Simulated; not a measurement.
# Run report: SiH3S (charge +1), single-point calculation

- system: SiH3S, charge +1
- method: RKS wB97M-V/def2-TZVPP

The geometry comes from this level: PBE0-D4/def2-TZVP.

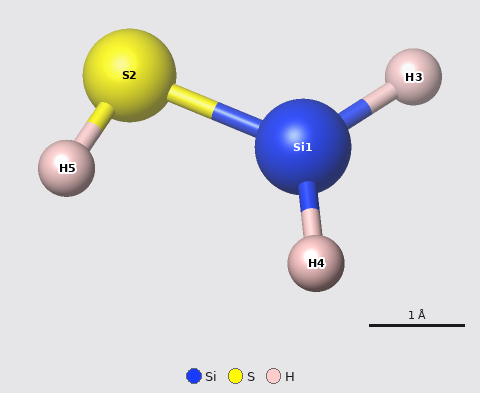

**Figure 1.** The structure as given in the input (ball-and-stick view, seen at a tilt; atoms are numbered from 1 in the order of the input). Bond lengths as drawn: H–S 1.35 Å, H–Si 1.47 Å and S–Si 2.03 Å.

Summary:

| quantity | value |
| --- | --- |
| outcome | converged |
| total energy | −18753.0685 eV |
| SCF solution under orbital rotations | stable |
| hardware | 2 threads of Arm Neoverse V1, 23 GiB of memory available, shared host |
| wall time | 3.7 s (CPU time 7.1 s) |
| peak memory | 0.24 GiB |

Input file:
```yaml
crystal:
  periodic: [false, false, false]
  atoms:
    - {symbol: Si, position_ang: [-0.366194, -0.474590, -0.070776]}
    - {symbol: S, position_ang: [1.196699, 0.525199, 0.744988]}
    - {symbol: H, position_ang: [-0.599655, -1.841431, 0.417103]}
    - {symbol: H, position_ang: [-1.213442, 0.152156, -1.098319]}
    - {symbol: H, position_ang: [0.982593, 1.638666, 0.007004]}
basis:
  gaussian: {orbitals: def2-TZVPP}
total_charge: 1
hamiltonian: {xc: {name: wB97M-V}}
```

Run as:
```bash
dft run in.yaml --threads 2 --pin off --events-out ev --progress --plain --max-ram 4352MiB
```

The program's output:
```
Functional definition: wB97M-V
  name "wB97M-V"
  cite "Mardirossian & Head-Gordon, J. Chem. Phys. 144, 214110 (2016) doi:10.1063/1.4952647"
  cite "Becke, J. Chem. Phys. 107, 8554 (1997) doi:10.1063/1.475007"
  cite "Vydrov & Van Voorhis, J. Chem. Phys. 133, 244103 (2010) doi:10.1063/1.3521275"
  # Of w^i u^j: cxij and so on, Table III.
  parameter omega = 0.3/bohr
  parameter cx = 0.15
  parameter cx01 = 1.007
  parameter cx10 = 0.259
  parameter css00 = 0.443
  parameter css04 = -1.437
  parameter css10 = -4.535
  parameter css20 = -3.390
  parameter css43 = 4.278
  parameter cos00 = 1.000
  parameter cos10 = 1.358
  parameter cos20 = 2.924
  parameter cos21 = -8.812
  parameter cos60 = -1.390
  parameter cos61 = 9.142
  parameter b = 6.0
  parameter c = 0.01
  gx(w, u) = 1 - cx + cx01*u + cx10*w
  gss(w, u) = css00 + css04*u^4 + css10*w + css20*w^2 + css43*w^4*u^3
  gos(w, u) = cos00 + cos10*w + (cos20 + cos21*u)*w^2 + (cos60 + cos61*u)*w^6
  exchange = spin_sum(e_x_unif_sr(omega)*gx(b97_w, b97_u_x)) + cx*exact_x_sr(omega) + exact_x_lr(omega)
  correlation = spin_sum(e_c_pw_mod_same_spin*gss(b97_w, b97_u_same))
      + integral(e_c_pw_mod_opposite_spin*gos(b97_w_opposite, b97_u_opposite)) + vv10(b, c)
759 factors; their error is unknown
160 factors; integrals over basis functions are off by at most 1.4e-5 eV
mean field evaluation 1: about -18751.5085 eV, gradient 2.4e1 eV
mean field evaluation 2: about -18752.2682 eV, gradient 1.9e1 eV
mean field evaluation 4: about -18753.0580 eV, gradient 6.4e-1 eV
mean field evaluation 8: about -18753.0684 eV, gradient 1.4e-1 eV
mean field evaluation 16: about -18753.0685 eV, gradient 2.0e-5 eV
mean field -18753.06845093 eV, -689.1625542853 hartree, gradient 2.0e-5 eV, S^2 0.000000; 0 other end points of the search recorded, 0 dependent functions left out
reference -18753.06849202 eV, -689.1625557954 hartree; 16, 16 occupied and 110, 110 virtual orbitals, 759 factors
Total energy: -18753.06849202 eV, -689.1625557954 hartree
```
